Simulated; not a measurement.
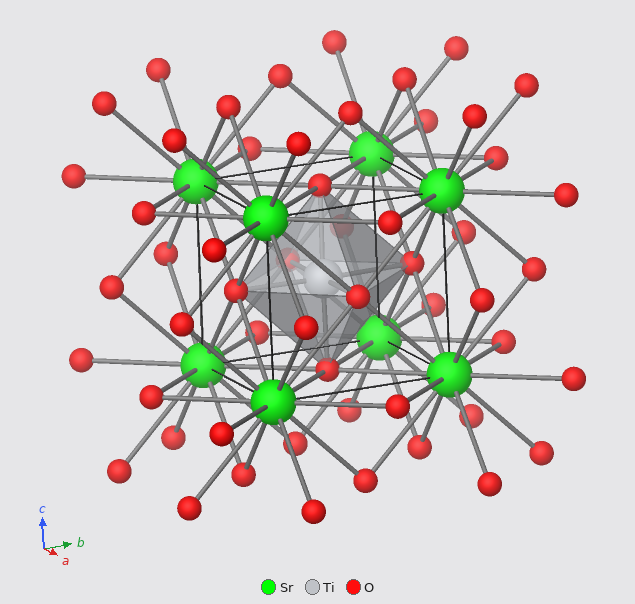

A polyhedral rendering, viewed slightly off an axis. One simulation cell is framed, with atoms on its boundary repeated. Some atoms of the next cells are drawn as well.

The run was set up as follows:
```yaml
crystal:
  lattice:
    - [3.9159891099, -0.2499129247, -0.2118341939]
    - [-0.2499129247, 4.1248410195, 0.0959971485]
    - [-0.2118341939, 0.0959971485, 3.8004841596]
  atoms:
    - { symbol: Sr, position: [-0.0037360815, -0.0017447026, -0.0009542615] }
    - { symbol: Ti, position: [0.4989284042, 0.4982411382, 0.4971273099] }
    - { symbol: O, position: [-0.0012666729, 0.498292837, 0.4974141951] }
    - { symbol: O, position: [0.5017297225, 0.0037817968, 0.5041965683] }
    - { symbol: O, position: [0.5043446276, 0.5014289307, 0.0022161881] }
basis:
  ecutwfc: 420
kpoints:
  mp_grid: { grid: [6, 6, 6] }
hamiltonian:
  xc: pbe
  hubbard: { sites: [{ species: Ti, l: d, u_eff: 4.0 }] }
scf:
  occupations: { method: gaussian, width: 0.05 }
output:
  forces: true
  stress: true
  eigenvalues: true
```
Run as:
```sh
dft run input.yaml --threads 2 --pin off --max-ram 5120MiB --backend cpu --events-out ev --progress --plain --runs-dir out
```

The calculation used DFT PBE+U, scalar-relativistic, plane waves, PAW, with a basis cut at 420 eV, a 6×6×6 sampling of the Brillouin zone, Gaussian smearing of 0.05 eV, U_eff = 4.00 eV on Ti d, no spin polarisation.

Question: Does it come out as a metal, or with a gap?

Answer: A semiconductor at this level, with a gap of 1.69 eV on the k-mesh (the true edges may lie between mesh points, so the gap can be somewhat smaller).

Question: State the hydrostatic pressure.

Answer: The computed pressure is 3.9 GPa (compressed: it would expand). The stress isn't hydrostatic: its largest component is 13.6 GPa.

The cell started as a structure as deposited in the Crystallography Open Database. The cell was then strained or its atoms displaced on purpose. An electronic-structure calculation with the program was run on it.

Run time: a run of the PBE+U single point behind this (5 atoms in its input) took 6.6 s (wall time) on 2 threads of Intel Xeon 6975P-C (Granite Rapids), with a peak memory of 0.62 GiB. The host was shared with other jobs. The program was a development build.
